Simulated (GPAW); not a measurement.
# Quasiparticle gap of GaP (P6_3mc) in GPAW, part 2 of 2

How does a plane-wave GW calculation on GaP (P6_3mc) run from the first input to the gap?

GPAW 26.7.0; LDA and many-body steps on it, plane waves. Known limits of the many-body steps: not at the basis limit; no spin-orbit coupling; coarse k mesh.

So far. Step 3 (Bands along the symmetry lines): The gap is 1.244 eV, as in the run before at this level. Step 4 (Empty states on the mesh, 3×3×2 mesh, 193 bands): On this mesh the gap is 1.244 eV.

## (5) Screening and self-energy, 3×3×2 mesh, 183 bands, screening to 100 eV

G0W0 replaces the xc potential by the self-energy, built once from these orbitals. Only a window of levels is corrected, while the sums run over the empty bands that the input names.

This step: G0W0 on LDA, plane waves, PAW.

run.py reads:

```python
import json
import numpy as np
from gpaw.mpi import world
from gpaw.response.g0w0 import G0W0

gw = G0W0('full.gpw',
    filename='gw',
    kpts=[0],
    bands=(6, 10),
    ecut=100,
    nbands=183,
    integrate_gamma='WS',
    ppa=True)
gw.calculate()
res = {mode: {k: v for k, v in r.items() if k != 'sigma_eskwn'}
       for mode, r in gw.all_results.items()}

if world.rank == 0:
    with open('result.json', 'w') as f:
        json.dump(res, f, default=lambda x: x.tolist())
```

Run with:

```console
> mpirun -n 4 gpaw python run.py
```

Numbers of over 12 decimals in the logs are rounded to 6 here.

What it wrote:

```text
Using integrator: PointIntegrator
FrequencyGridDescriptor(from 0.000+0.000j to 0.000+27.211j eV, 2 points)
Nonperiodic BCs:  [False False False]
Using integrator: PointIntegrator
FrequencyGridDescriptor(from 0.000+0.000j to 0.000+27.211j eV, 2 points)
Nonperiodic BCs:  [False False False]
  ___  _ _ _
 |   || | | |
 | | || | | |
 |__ ||_____|
 |___|

BZ k-points: Symmetries present (total): 6

  [... matrices ...]
18 k-points: 3 x 3 x 2 Monkhorst-Pack grid + [0.000000,0.000000,1/4]
6 k-points in the irreducible part of the Brillouin zone
       k-points in crystal coordinates                weights
   0:     0.00000000    0.00000000    0.00000000          1/18
   1:     0.00000000    0.00000000    0.50000000          1/18
   2:     0.33333333    0.00000000    0.00000000          6/18
   3:     0.33333333    0.00000000    0.50000000          6/18
   4:     0.33333333    0.33333333    0.00000000          2/18
   5:     0.33333333    0.33333333    0.50000000          2/18

Distributing spins, k-points and bands (1 x 1 x 4) over 4 processes
Number of blocks: 1

Quasi particle states:
k-points (IBZ indices): [0]
Band range: (6, 10)
  [... matrices ...]
Computational parameters:
Plane wave cut-off: 100 eV
Number of bands: 183
Coulomb cutoff: None
Broadening: 0.1 eV

fxc modes: GW
Kernel: RPA
Using Godby-Needs plasmon-pole approximation:
  Fitting energy: i*E0, E0 = 1.000 Hartree
Summing all q:

Calculating screened Coulomb potential
No Coulomb truncation
FrequencyGridDescriptor(from 0.000+0.000j to 0.000+27.211j eV, 2 points)
Removing empty qpoint cache files...

Calculating chi0 body with:
    Ground state adapter containing:
    Number of spins: 1
    Number of kpoints: 18
    Number of irreducible kpoints: 6
    Number of completely occupied states: 8
    Number of partially occupied states: 8
    Occupied states memory: 1.5625 M / cpu

    Linear response parametrization:
    q_c: [0.0, 0.0, 0.0]
    Number of frequency points: 2
    Planewave cutoff: 100.0
    Number of bands: 183
    Number of planewaves: 185
    Broadening (eta): 1e-06
    comm.size: 4
    kncomm.size: 4
    blockcomm.size: 1

    Memory estimate of potentially large arrays:
        chi0_wGG: 1.044464 M / cpu
Integrating chi0 body.

Symmetries of q_c:
    Direct symmetries (Uq -> q): 6
    Indirect symmetries (TUq -> q): 6
In total 12 allowed symmetries.

  [... matrices ...]
6 groups of equivalent kpoints. 66.666667% reduction.

Integral kind: response function
Integrating chi0 head and wings.

Symmetries of q_c:
    Direct symmetries (Uq -> q): 6
    Indirect symmetries (TUq -> q): 6
In total 12 allowed symmetries.

  [... matrices ...]
6 groups of equivalent kpoints. 66.666667% reduction.

Integral kind: response function wings

Calculating chi0 body with:
    Ground state adapter containing:
    Number of spins: 1
    Number of kpoints: 18
    Number of irreducible kpoints: 6
    Number of completely occupied states: 8
    Number of partially occupied states: 8
    Occupied states memory: 1.5625 M / cpu

    Linear response parametrization:
[... the further q-points ...]

Results:
f:      Occupation numbers
eps:     KS-eigenvalues [eV]
vxc:     KS vxc [eV]
exx:     Exact exchange [eV]
sigma:   Self-energies [eV]
dsigma:  Self-energy derivatives
Z:       Renormalization factors
qp:      QP-energies [eV]

k-point 0 (0): (0.000, 0.000, 0.000)                GW
band       f     eps     vxc     exx   sigma  dsigma       Z      qp
                                                                   GW
   6   1.000   4.820 -15.120 -16.871   1.347  -0.291   0.775   4.507
   7   1.000   4.820 -15.120 -16.871   1.347  -0.291   0.775   4.507
   8   0.000   6.064 -13.734  -8.858  -3.896  -0.265   0.790   6.839
   9   0.000   6.516 -15.837 -10.762  -3.892  -0.273   0.786   7.445
```

Wall time 14 s (4 MPI ranks of Arm Neoverse V2, shared host); peak memory 1.1 GiB; 55 s of CPU time.

Numbers from this step:

```
G0W0 gap on the points computed              : 2.332 eV
least direct G0W0 gap on the computed points : 2.332 eV
Z at the valence top                         : 0.7746
Z at the conduction bottom                   : 0.7904
starting gap on the mesh                     : 1.244 eV
k of the valence top                         : 0, 0, 0
k of the conduction bottom                   : 0, 0, 0
```

The gap on the mesh goes from 1.24 eV to 2.33 eV, a correction of +1.09 eV.

Limits: finite bands, cutoff and mesh; no spin-orbit coupling; coarse k mesh. v1 is the top filled band, c1 the lowest empty one. The levels before and after the correction (eV, zero at the valence-band top of each column):

```tsv
	conduction bottom	valence top
Kohn-Sham	1.24	0.00
G0W0	2.33	0.00
```

```tsv
	level	energy (eV)
Kohn-Sham	Γ v2-v1	0.000
Kohn-Sham	Γ c1	1.244
Kohn-Sham	Γ c2	1.696
G0W0	Γ v2-v1	0.000
G0W0	Γ c1	2.332
G0W0	Γ c2	2.938
```

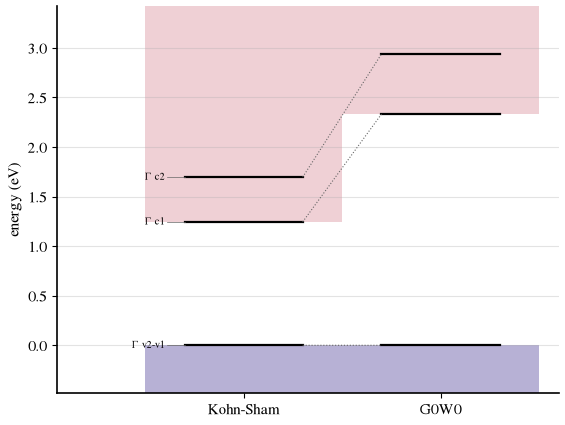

Levels before and after the correction. Shaded: valence and conduction bands.

## (6) Where the time went

Times are wall times on 4 MPI ranks of Arm Neoverse V2, shared host, good to a factor of about two.

```tsv
step	time	share	memory (GiB)
ground state	3.9 s	10 %	0.62
bands along the symmetry lines	6.7 s	17 %	0.71
empty states on the mesh	14 s	37 %	1.4
screening and self-energy	14 s	36 %	1.1
```

## (7) Results

```yaml
lda_gap: 1.24 eV, direct
g0w0_gap_on_the_mesh: 2.33 eV
gw_settings: 3×3×2 mesh, 183 bands, screening to 100 eV, Godby-Needs plasmon pole
known_limits: not at the basis limit; no spin-orbit coupling; coarse k mesh
```

In words: G0W0 moves the gap on the mesh from 1.24 eV to 2.33 eV (+1.09 eV), with Z of 0.77 and 0.79 at the edges. Only 1 of the mesh's irreducible points was corrected, so a valley elsewhere could overtake. Bands and cutoff are finite, so the gap is not at the basis limit. The miss can reach some tenths of an eV and take either sign; the mesh is an error of its own. These stock PAW sets were not made for GW; the filled d or f shell of Ga lies in the frozen core, which bears on start and correction. In the G0W0 run levels were corrected at 1 k point alone, so a gap called «on the mesh» is the least over those, and an edge elsewhere would be missed. The 3×3×2 mesh is coarse for this cell, which bears on the long-range parts of exchange and screening. The many-body steps are scalar-relativistic: spin-orbit coupling is not in them.

[Paths, hosts, dates, memory and timing lines, banners, echoed tables and standing remarks are left out of the program output.]

[Logs are printed without paths, hosts, clocks, repeated set-up lines and the standing remarks that a program may print on its own settings, such as how far it seeks lower states.]

[Runs of the session that timed out or met a known fault of the program may be left out.]

[Hosts, paths, dates, database ids (printed as entryN), source tags and the programs' standing remarks are cut or masked in the printed files.]
